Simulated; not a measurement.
## S_N (+1) in a 104-atom cell of Li9S3N (Pm-3m)

One charge state (+1) of a antisite in Li9S3N (Pm-3m), run in a cell of 104 host atoms with 1 N taken out and 1 S put in.

Program: an electronic-structure code. Level of theory: plane-wave PAW DFT, PBEsol and LDA; relaxation and single points of a defect supercell at fixed charge in a uniform background. Results are calculated unless marked as measured.

## 1. The structure

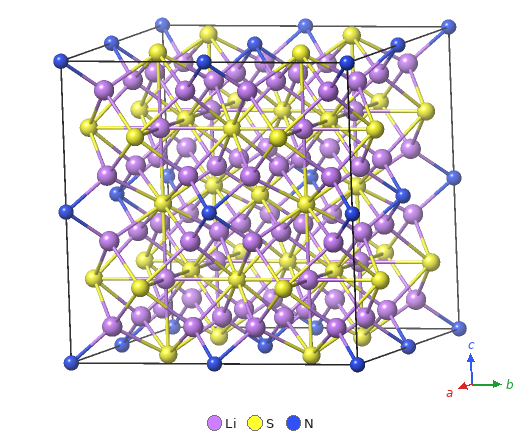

The cell as given, slightly off an axis (lithium purple, sulfur yellow, nitrogen blue). Some periodic images of atoms are drawn too.

The cell holds 104 atoms: 72 Li, 25 S and 7 N. Cell: a = 10.909 Å, b = 10.909 Å, c = 10.909 Å, α = 90.0°, β = 90.0°, γ = 90.0°. It derives from Li9S3N (space group Pm-3m). Nearest the centre at fractional (0.500, 0.500, 0.500): S104 at 0.00 Å, Li3 at 2.05 Å, Li27 at 2.05 Å, Li19 at 2.05 Å, Li60 at 2.05 Å, Li93 at 2.05 Å, Li69 at 2.05 Å, Li44 at 2.05 Å. The cell carries charge +1.

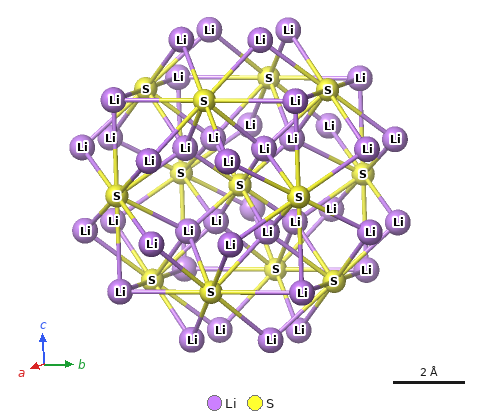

The atoms within 5 Å of the centre.

The host's dielectric constants go in as inputs: 4.54 for the electrons alone, 11.18 with the ions, from a response run on this crystal (DFPT, PBEsol) at that run's own cell.

The cell's shortest repeat is 10.9 Å.

## 2. Relaxing the atoms, PBEsol

Each atom starts 0.05 Å or so off its site in a random direction: a symmetric start keeps its symmetry, and would miss off-centre moves and Jahn–Teller distortions. Forces are taken at one point at (¼, ¼, ¼). The cell holds 1 electron fewer than the neutral one, with a uniform background that keeps it neutral on the whole.

File qp1.relax/input.yaml:

```yaml
crystal:
  lattice:
    - [10.90945604, 0.0, 0.0]
    - [0.0, 10.90945604, 0.0]
    - [0.0, 0.0, 10.90945604]
  atoms:
    - { symbol: Li, position: [0.39151863, 0.10848137, 0.39151863] }
    - { symbol: Li, position: [0.10848137, 0.10848137, 0.10848137] }
    - { symbol: Li, position: [0.39151863, 0.39151863, 0.39151863] }
    - { symbol: Li, position: [0.10848137, 0.39151863, 0.10848137] }
    - { symbol: Li, position: [0.39151863, 0.10848137, 0.10848137] }
    - { symbol: Li, position: [0.39151863, 0.39151863, 0.10848137] }
    - { symbol: Li, position: [0.25, 0.25, 0.25] }
    - { symbol: Li, position: [0.10848137, 0.39151863, 0.39151863] }
    - { symbol: Li, position: [0.10848137, 0.10848137, 0.39151863] }
    - { symbol: S, position: [0.25, 0.25, 0.0] }
    - { symbol: S, position: [0.0, 0.25, 0.25] }
    - { symbol: S, position: [0.25, 0.0, 0.25] }
    - { symbol: "N", position: [0.0, 0.0, 0.0] }
    - { symbol: Li, position: [0.39151863, 0.10848137, 0.89151863] }
    - { symbol: Li, position: [0.10848137, 0.10848137, 0.60848137] }
    - { symbol: Li, position: [0.39151863, 0.39151863, 0.89151863] }
    - { symbol: Li, position: [0.10848137, 0.39151863, 0.60848137] }
    - { symbol: Li, position: [0.39151863, 0.10848137, 0.60848137] }
    - { symbol: Li, position: [0.39151863, 0.39151863, 0.60848137] }
    - { symbol: Li, position: [0.25, 0.25, 0.75] }
    - { symbol: Li, position: [0.10848137, 0.39151863, 0.89151863] }
    - { symbol: Li, position: [0.10848137, 0.10848137, 0.89151863] }
    - { symbol: S, position: [0.25, 0.25, 0.5] }
    - { symbol: S, position: [0.0, 0.25, 0.75] }
    - { symbol: S, position: [0.25, 0.0, 0.75] }
    - { symbol: "N", position: [0.0, 0.0, 0.5] }
    - { symbol: Li, position: [0.39151863, 0.60848137, 0.39151863] }
    - { symbol: Li, position: [0.10848137, 0.60848137, 0.10848137] }
    - { symbol: Li, position: [0.39151863, 0.89151863, 0.39151863] }
    - { symbol: Li, position: [0.10848137, 0.89151863, 0.10848137] }
    - { symbol: Li, position: [0.39151863, 0.60848137, 0.10848137] }
    - { symbol: Li, position: [0.39151863, 0.89151863, 0.10848137] }
    - { symbol: Li, position: [0.25, 0.75, 0.25] }
    - { symbol: Li, position: [0.10848137, 0.89151863, 0.39151863] }
    - { symbol: Li, position: [0.10848137, 0.60848137, 0.39151863] }
    - { symbol: S, position: [0.25, 0.75, 0.0] }
    - { symbol: S, position: [0.0, 0.75, 0.25] }
    - { symbol: S, position: [0.25, 0.5, 0.25] }
    - { symbol: "N", position: [0.0, 0.5, 0.0] }
    - { symbol: Li, position: [0.39151863, 0.60848137, 0.89151863] }
    - { symbol: Li, position: [0.10848137, 0.60848137, 0.60848137] }
    - { symbol: Li, position: [0.39151863, 0.89151863, 0.89151863] }
    - { symbol: Li, position: [0.10848137, 0.89151863, 0.60848137] }
    - { symbol: Li, position: [0.39151863, 0.60848137, 0.60848137] }
    - { symbol: Li, position: [0.39151863, 0.89151863, 0.60848137] }
    - { symbol: Li, position: [0.25, 0.75, 0.75] }
    - { symbol: Li, position: [0.10848137, 0.89151863, 0.89151863] }
    - { symbol: Li, position: [0.10848137, 0.60848137, 0.89151863] }
    - { symbol: S, position: [0.25, 0.75, 0.5] }
    - { symbol: S, position: [0.0, 0.75, 0.75] }
    - { symbol: S, position: [0.25, 0.5, 0.75] }
    - { symbol: "N", position: [0.0, 0.5, 0.5] }
    - { symbol: Li, position: [0.89151863, 0.10848137, 0.39151863] }
    - { symbol: Li, position: [0.60848137, 0.10848137, 0.10848137] }
    - { symbol: Li, position: [0.89151863, 0.39151863, 0.39151863] }
    - { symbol: Li, position: [0.60848137, 0.39151863, 0.10848137] }
    - { symbol: Li, position: [0.89151863, 0.10848137, 0.10848137] }
    - { symbol: Li, position: [0.89151863, 0.39151863, 0.10848137] }
    - { symbol: Li, position: [0.75, 0.25, 0.25] }
    - { symbol: Li, position: [0.60848137, 0.39151863, 0.39151863] }
    - { symbol: Li, position: [0.60848137, 0.10848137, 0.39151863] }
    - { symbol: S, position: [0.75, 0.25, 0.0] }
    - { symbol: S, position: [0.5, 0.25, 0.25] }
    - { symbol: S, position: [0.75, 0.0, 0.25] }
    - { symbol: "N", position: [0.5, 0.0, 0.0] }
    - { symbol: Li, position: [0.89151863, 0.10848137, 0.89151863] }
    - { symbol: Li, position: [0.60848137, 0.10848137, 0.60848137] }
    - { symbol: Li, position: [0.89151863, 0.39151863, 0.89151863] }
    - { symbol: Li, position: [0.60848137, 0.39151863, 0.60848137] }
    - { symbol: Li, position: [0.89151863, 0.10848137, 0.60848137] }
    - { symbol: Li, position: [0.89151863, 0.39151863, 0.60848137] }
    - { symbol: Li, position: [0.75, 0.25, 0.75] }
    - { symbol: Li, position: [0.60848137, 0.39151863, 0.89151863] }
    - { symbol: Li, position: [0.60848137, 0.10848137, 0.89151863] }
    - { symbol: S, position: [0.75, 0.25, 0.5] }
    - { symbol: S, position: [0.5, 0.25, 0.75] }
    - { symbol: S, position: [0.75, 0.0, 0.75] }
    - { symbol: "N", position: [0.5, 0.0, 0.5] }
    - { symbol: Li, position: [0.89151863, 0.60848137, 0.39151863] }
    - { symbol: Li, position: [0.60848137, 0.60848137, 0.10848137] }
    - { symbol: Li, position: [0.89151863, 0.89151863, 0.39151863] }
    - { symbol: Li, position: [0.60848137, 0.89151863, 0.10848137] }
    - { symbol: Li, position: [0.89151863, 0.60848137, 0.10848137] }
    - { symbol: Li, position: [0.89151863, 0.89151863, 0.10848137] }
    - { symbol: Li, position: [0.75, 0.75, 0.25] }
    - { symbol: Li, position: [0.60848137, 0.89151863, 0.39151863] }
    - { symbol: Li, position: [0.60848137, 0.60848137, 0.39151863] }
    - { symbol: S, position: [0.75, 0.75, 0.0] }
    - { symbol: S, position: [0.5, 0.75, 0.25] }
    - { symbol: S, position: [0.75, 0.5, 0.25] }
    - { symbol: "N", position: [0.5, 0.5, 0.0] }
    - { symbol: Li, position: [0.89151863, 0.60848137, 0.89151863] }
    - { symbol: Li, position: [0.60848137, 0.60848137, 0.60848137] }
    - { symbol: Li, position: [0.89151863, 0.89151863, 0.89151863] }
    - { symbol: Li, position: [0.60848137, 0.89151863, 0.60848137] }
    - { symbol: Li, position: [0.89151863, 0.60848137, 0.60848137] }
    - { symbol: Li, position: [0.89151863, 0.89151863, 0.60848137] }
    - { symbol: Li, position: [0.75, 0.75, 0.75] }
    - { symbol: Li, position: [0.60848137, 0.89151863, 0.89151863] }
    - { symbol: Li, position: [0.60848137, 0.60848137, 0.89151863] }
    - { symbol: S, position: [0.75, 0.75, 0.5] }
    - { symbol: S, position: [0.5, 0.75, 0.75] }
    - { symbol: S, position: [0.75, 0.5, 0.75] }
    - { symbol: S, position: [0.5, 0.5, 0.5] }
  host:
    repeats: [2, 2, 2]
    atoms:
      - { symbol: Li, position: [0.78303726, 0.21696274, 0.78303726] }
      - { symbol: Li, position: [0.21696274, 0.21696274, 0.21696274] }
      # ... 11 more atoms of the perfect host
total_charge: 1
basis:
  ecutwfc: 420
  xc_grid: 2
hamiltonian:
  xc: pbesol
kpoints:
  mp_grid: { grid: [1, 1, 1], shift: [0.25, 0.25, 0.25] }
scf:
  occupations: { method: fixed }
  max_iter: 60
output:
  forces: true
  charged_corrections:
    epsilon: 4.54
    static_epsilon: 11.18
    defect_position: [0.5, 0.5, 0.5]
relax:
  f_tol: 0.02
  max_steps: 80
  random_displacement: { amplitude: 0.05, seed: 7851 }
checkpoint:
  write: "../qp1.relax.run"
  compress: false
  write_wavefunctions: true
  write_every: 100000
```

Started as:

```
$ dft run input.yaml --threads 4 --pin off --max-ram 7536MiB --backend cpu --events-out ev --progress --plain --runs-dir out
```

Numbers of over 12 decimals in the logs are rounded to 6 here.

The program printed:

```text
[... repeated set-up lines and file paths are left out, and long positions are rounded to six places ...]
Engine: dft, aarch64-unknown-linux-gnu
Pseudopotentials: kind: paw
Pseudopotential: Li, paw, valence charge 3, recommended cutoff 420 eV (normal), Li.paw
Pseudopotential: S, paw, valence charge 6, recommended cutoff 420 eV (normal), S.paw
Pseudopotential: N, paw, valence charge 5, recommended cutoff 420 eV (normal), N.paw
Functional definition: PBEsol
  exchange = pbesol_x
  correlation = pbesol_c
Crystal: 104 atoms, lattice volume = 1298.402 Å³
Basis set: ecut = 420 eV, 25413 PW (Γ), exchange–correlation on 150×150×150 points (8 copies of the dense FFT grid, shifted against one another)
Bands: 304, of which v1, the nominal top of the filled ones, is band 200 counted from 1 (199 counted from 0)
Symmetry: 1 space group operations
k-points: 1
Non-local potential: Li, projectors of the file, l = 0: 3, l = 1: 2, l = 2: 1
Non-local potential: S, projectors of the file, l = 0: 2, l = 1: 2, l = 2: 2
Non-local potential: N, projectors of the file, l = 0: 2, l = 1: 2, l = 2: 1
PAW form: soft (Blöchl's): semilocal exchange-correlation on the pseudo side does not see the compensation charge
PAW frozen core: S, regenerated for the run's functional, and the local potential with it (the file was generated under x = pbe(κ = 0.804, μ = 0.219515), c = pbe(β = 0.066725))
PAW frozen core: N, regenerated for the run's functional, and the local potential with it (the file was generated under x = pbe(κ = 0.804, μ = 0.219515), c = pbe(β = 0.066725))
PAW one-centre angular grid: Li, 110 points (default); XC on 64 Gauss nodes
PAW one-centre angular grid: S, 110 points (default); XC on 64 Gauss nodes
PAW one-centre angular grid: N, 110 points (default); XC on 64 Gauss nodes
Initial density: superposition of atomic densities (neutral atoms scaled as one to the charged cell's electrons: chi_scale 0, normalization atom), corrected by the library's trained network
Initial wavefunctions: pseudopotential atomic-orbital guess
Functional: x = pbesol(κ = 0.804, μ = 0.123457), c = pbesol(β = 0.046)
SCF iter   1: F=—  HF=-39502.689532 eV  |F-HF|=—  |Δ(HF+E_count)|=         —  Δρ=4.03e-3  dr2=3.52e-1  ethr=1.77e-3  ⟨swp⟩=5.0  Hψ=1017  notcnv=0  defer=101
preconditioner: auto → Resta (q_TF=auto, 2.242 Å⁻¹)  ε∞=3.3  [insulator: Δε(μ)=2.460 eV  Ē_g=10.853 eV  n_scr=250 (ndim 8)  ℏωp=16.5 eV  f_vac=0.000  ε∞_Penn≈3.3]
SCF iter   2: F=—  HF=-39502.570929 eV  |F-HF|=—  |Δ(HF+E_count)|=   1.19e-1  Δρ=1.83e-3  dr2=6.56e-2  ethr=8.79e-5  ⟨swp⟩=2.0  Hψ=417  notcnv=0  defer=102
SCF iter   3: F=—  HF=-39502.552557 eV  |F-HF|=—  |Δ(HF+E_count)|=   1.84e-2  Δρ=1.01e-3  dr2=2.06e-2  ethr=1.64e-5  ⟨swp⟩=3.0  Hψ=313  notcnv=0  defer=102
SCF iter   4: F=—  HF=-39502.547199 eV  |F-HF|=—  |Δ(HF+E_count)|=   5.36e-3  Δρ=2.84e-4  dr2=1.59e-3  ethr=5.16e-6  ⟨swp⟩=2.0  Hψ=311  notcnv=0  defer=102
SCF iter   5: F=—  HF=-39502.545637 eV  |F-HF|=—  |Δ(HF+E_count)|=   1.56e-3  Δρ=8.97e-5  dr2=1.41e-4  ethr=3.98e-7  ⟨swp⟩=2.0  Hψ=432  notcnv=0  defer=102
SCF iter   6: F=—  HF=-39502.545625 eV  |F-HF|=—  |Δ(HF+E_count)|=   1.17e-5  Δρ=6.27e-5  dr2=6.13e-5  ethr=3.52e-8  ⟨swp⟩=2.0  Hψ=309  notcnv=0  defer=102
SCF iter   7: F=-39502.545612 eV  HF=-39502.545615 eV  |F-HF|=3.36e-6  |Δ(HF+E_count)|=   9.82e-6  Δρ=1.79e-5  dr2=5.05e-6  ethr=2.50e-9  ⟨swp⟩=2.0  Hψ=745  notcnv=0
SCF 1 converged in 7 iterations: F = -39502.545612 eV  dr2 = 5.05e-6
  greatest PAW one-centre occupation: 1.000 electrons in one spin orbital (limit 2), on the Li atom at site 86 (counted from 0), in its partial waves of l = 0
relax step   1: F+E_penalty+E_count = -39502.54561211 eV  Δ(F+E_penalty+E_count) = +0.000e0 eV  max|allowed force component| = 1.855e0 eV/Å  Δτ_max = 0.0000 Å  (7 SCF iters, dr2 threshold 1.00e-5 eV, accepted)
[... the SCF cycles and remarks between the steps are left out from here to the last step ...]
relax step   2: F+E_penalty+E_count = -39504.84071272 eV  Δ(F+E_penalty+E_count) = -2.295e0 eV  max|allowed force component| = 8.516e-1 eV/Å  Δτ_max = 0.1463 Å  (6 SCF iters, dr2 threshold 1.00e-4 eV, accepted)
relax step   3: F+E_penalty+E_count = -39505.64933530 eV  Δ(F+E_penalty+E_count) = -8.086e-1 eV  max|allowed force component| = 2.761e-2 eV/Å  Δτ_max = 0.1701 Å  (7 SCF iters, dr2 threshold 4.53e-5 eV, accepted)
relax step   4: F+E_penalty+E_count = -39505.64933617 eV  Δ(F+E_penalty+E_count) = -8.611e-7 eV  max|allowed force component| = 2.755e-2 eV/Å  Δτ_max = 0.0000 Å  (4 SCF iters, accepted)
SCF iter   1: F=—  HF=-39505.653172 eV  |F-HF|=—  |Δ(HF+E_count)|=         —  Δρ=3.61e-4  dr2=2.62e-3  ethr=5.43e-6  ⟨swp⟩=5.0  Hψ=521  notcnv=0  defer=102
SCF iter   2: F=—  HF=-39505.652858 eV  |F-HF|=—  |Δ(HF+E_count)|=   3.14e-4  Δρ=1.90e-4  dr2=4.18e-4  ethr=6.55e-7  ⟨swp⟩=2.0  Hψ=415  notcnv=0  defer=101
SCF iter   3: F=—  HF=-39505.652803 eV  |F-HF|=—  |Δ(HF+E_count)|=   5.41e-5  Δρ=8.58e-5  dr2=1.09e-4  ethr=1.05e-7  ⟨swp⟩=2.0  Hψ=310  notcnv=0  defer=97
SCF iter   4: F=—  HF=-39505.652807 eV  |F-HF|=—  |Δ(HF+E_count)|=   3.65e-6  Δρ=1.64e-5  dr2=3.74e-6  ethr=2.73e-8  ⟨swp⟩=2.0  Hψ=310  notcnv=0  defer=97
SCF iter   5: F=—  HF=-39505.651278 eV  |F-HF|=—  |Δ(HF+E_count)|=   1.53e-3  Δρ=5.59e-6  dr2=4.21e-7  ethr=9.36e-10  ⟨swp⟩=2.0  Hψ=407  notcnv=0  defer=97
SCF iter   6: F=—  HF=-39505.651278 eV  |F-HF|=—  |Δ(HF+E_count)|=   4.42e-8  Δρ=3.63e-6  dr2=1.93e-7  ethr=2.50e-11  ⟨swp⟩=4.0  Hψ=811  notcnv=0
SCF iter   7: F=-39505.651278 eV  HF=-39505.651278 eV  |F-HF|=1.96e-9  |Δ(HF+E_count)|=   1.46e-8  Δρ=8.36e-7  dr2=1.01e-8  ethr=2.50e-11  ⟨swp⟩=3.0  Hψ=636  notcnv=0
SCF 5 converged in 7 iterations: F = -39505.651278 eV  dr2 = 1.01e-8
relax step   5: F+E_penalty+E_count = -39505.65127780 eV  Δ(F+E_penalty+E_count) = -1.942e-3 eV  max|allowed force component| = 5.386e-3 eV/Å  Δτ_max = 0.0087 Å  (7 SCF iters, accepted)
NSCF: frozen V_eff on 1 k-points
the band table was solved once a step of the walk had ended and its energy, with any forces and stress, was formed, with the checks that follow a solve (1462 applications of the Hamiltonian). They found nothing against the state; [...]
SCF converged after 7 iterations
Free energy (F): -39505.651278 eV
Harris-Foulkes:  -39505.651278 eV  (|F-HF|=1.96e-9)
Internal energy: -39505.651278 eV  (E = F + TS)
E sigma→0 (E₀):  -39505.651278 eV
Fermi energy:    3.725304 eV
--- Per-component energies (eV) ---
  E_band       = -5922.169246
  E_kinetic    = 5233.833271
  E_local      = -12580.044673  (includes V_loc(G=0)·N_el)
  E_nonlocal   = -1351.829167
  E_hartree    = 3825.302621
  E_xc         = -3634.345715
  E_vxc        = -3775.561718  (∫ρ·V_xc dr)
  E_paw        = -16873.416841  (= ΣΔE_a)
  E_vpaw       = -1099.172028  (= ΣTr[D̂ρ^β])
  E_aug_tail   = 0.002105  (compensation charges beyond the density's cutoff)
  E_ewald      = -14126.898303
  E_core_change = 1.745424  (= ΣΔE_core)
  E_smearing   = -0.000000  (= −TS)
  E_closure    = 0.000000  (closes the sum)
  E_deformation_potential = 14.137390  (in the stress; not in F)
  Σ components = -39505.651278   (vs F -39505.651278, Δ=0.00e0)
--- Forces (eV/Å), atoms counted from 1 ---
  atom   1  Li    -0.00091313     0.00301044    -0.00156168
  atom   2  Li     0.00197095     0.00024201     0.00041664
  atom   3  Li     0.00299637     0.00146608     0.00173775
  [... 15 atoms left out ...]
  atom  19  Li     0.00538619     0.00294640    -0.00244688
  [... 7 atoms left out ...]
  atom  27  Li     0.00271485    -0.00277835     0.00373318
  [... 16 atoms left out ...]
  atom  44  Li     0.00288701    -0.00389749    -0.00423038
  [... 6 atoms left out ...]
  atom  51  S      0.00118201     0.00124797    -0.00126151
  [... 8 atoms left out ...]
  atom  60  Li    -0.00153188     0.00297646     0.00230849
  [... 8 atoms left out ...]
  atom  69  Li    -0.00337117     0.00161322    -0.00311388
  [... 17 atoms left out ...]
  atom  87  Li    -0.00373309    -0.00029665     0.00182107
  [... 5 atoms left out ...]
  atom  93  Li    -0.00120541    -0.00221013    -0.00362544
  [... 10 atoms left out ...]
  atom 104  S     -0.00262087    -0.00200796     0.00225628
  max |Σ_I F_I| component: 8.35e-6 eV/Å
--- Charged-cell corrections in eV (Makov–Payne, q = +1.000 e, ε = 11.180) ---
  F (periodic)     = -39505.651278  (uncorrected; the corrections below are reported, never added to it)
  E_corr1          = +0.167487  (monopole, q²α_M/2εL)
  F Makov-Payne    = -39505.483791  (F + E_corr1; no measured alignment; for a localised charge, not one spread in a band: unchecked)
  no potential alignment in this run, which stands beside a crystal: run the host's input off dft write-host-input, and read the two finished runs by dft place-levels (neither reads a slab, a wire or a sheet, whose cell leaves a vacuum)
--- Band table (eV) ---
  k-point 0: bands = ["-41.4468", "-41.4466", "-41.4466", "-41.4457", [... 296 left out ...] "11.9135", "11.9142", "11.9351", "11.9353"]
--- Relaxed structure (5 steps of the walk, 5 accepted, 0 SCFs on fresh bases) ---
  F+E_penalty+E_count = -39505.65127780 eV   max|allowed force component| = 5.386e-3 eV/Å
  atoms:
    - { symbol: Li, position: [0.390975, 0.107393, 0.391220] }
    - { symbol: Li, position: [0.106926, 0.106715, 0.107142] }
    - { symbol: Li, position: [0.376586, 0.376389, 0.376804] }
    [... 15 atoms left out ...]
    - { symbol: Li, position: [0.376755, 0.376568, 0.623163] }
    [... 7 atoms left out ...]
    - { symbol: Li, position: [0.376800, 0.622771, 0.376901] }
    [... 16 atoms left out ...]
    - { symbol: Li, position: [0.376449, 0.622544, 0.622900] }
    [... 6 atoms left out ...]
    - { symbol: S, position: [0.247538, 0.499502, 0.752113] }
    [... 8 atoms left out ...]
    - { symbol: Li, position: [0.622956, 0.376503, 0.376933] }
    [... 8 atoms left out ...]
    - { symbol: Li, position: [0.622756, 0.376323, 0.622877] }
    [... 17 atoms left out ...]
    - { symbol: Li, position: [0.622766, 0.622418, 0.376704] }
    [... 5 atoms left out ...]
    - { symbol: Li, position: [0.622840, 0.622681, 0.623112] }
    [... 10 atoms left out ...]
    - { symbol: S, position: [0.499762, 0.499559, 0.499905] }
```

It took 1.8 min on 4 threads of Arm Neoverse V1, shared host; peak memory 2.2 GiB.

Step by step:

```csv
step,energy less that of the first step (eV),largest force component (eV/Å)
1,0.0000,1.8549
2,-2.2951,0.8516
3,-3.1037,0.0276
4,-3.1037,0.0275
5,-3.1057,0.0054
```

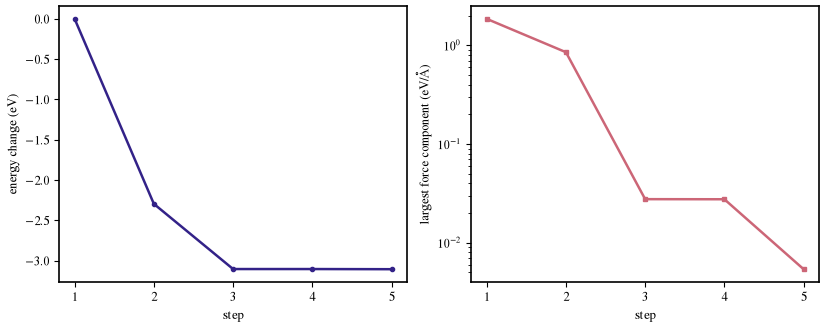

Energy and largest force along the relaxation.

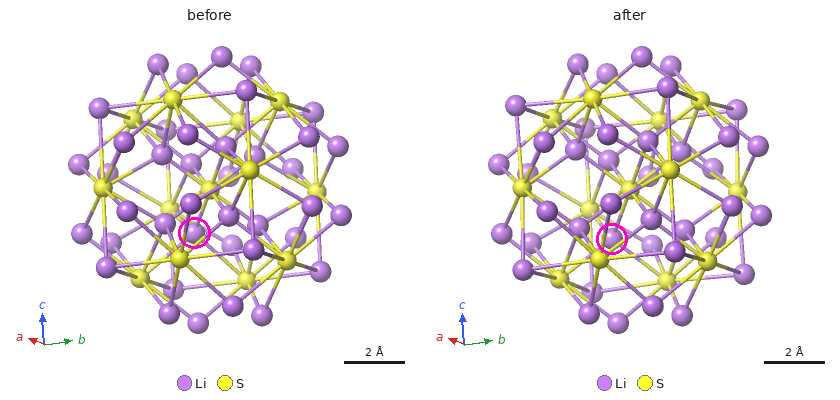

Before and after: the atoms that start within 5 Å of the centre. Li3, which moves most, is ringed if it is among them.

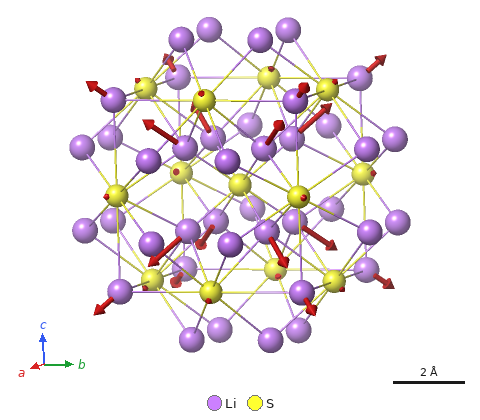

Displacements in the relaxation from the typed sites near the centre, exaggerated, the mean shift taken out; the longest in the cell stands for 0.28 Å.

The atoms that moved most (Å, from the sites as typed, ahead of the random displacement, the mean shift of all atoms taken out):

```csv
atom,dx,dy,dz,length
Li3,-0.160,-0.160,-0.160,0.277
Li93,0.159,0.160,0.161,0.277
Li44,-0.162,0.159,0.158,0.276
Li19,-0.158,-0.158,0.161,0.276
Li27,-0.158,0.161,-0.159,0.276
Li60,0.160,-0.159,-0.158,0.276
Li69,0.158,-0.161,0.158,0.275
Li87,0.158,0.157,-0.161,0.275
```

The largest force component ends at 0.0054 eV/Å, within the tolerance of 0.02 eV/Å. The energy fell by 3.11 eV, counted from the randomly displaced start.

Neighbours of S104 at the end:

```csv
atom,distance (Å)
Li87,2.325
Li27,2.325
Li69,2.325
Li60,2.326
Li19,2.326
Li44,2.326
Li93,2.327
Li3,2.327
```

[end of part 1 of 2]

[Logs are printed without paths, hosts, clocks, repeated set-up lines and the standing remarks that a program may print on its own settings, such as how far it seeks lower states.]

[Hosts, paths, dates, database ids (printed as entryN), source tags and the programs' standing remarks are cut or masked in the printed files.]

[A defect's name tells the site on which it was built; relaxed atoms can leave that site.]

[For some hosts the program warned that the k-mesh of the response run may be too coarse for force constants and the static dielectric constant; such warnings are not shown here.]
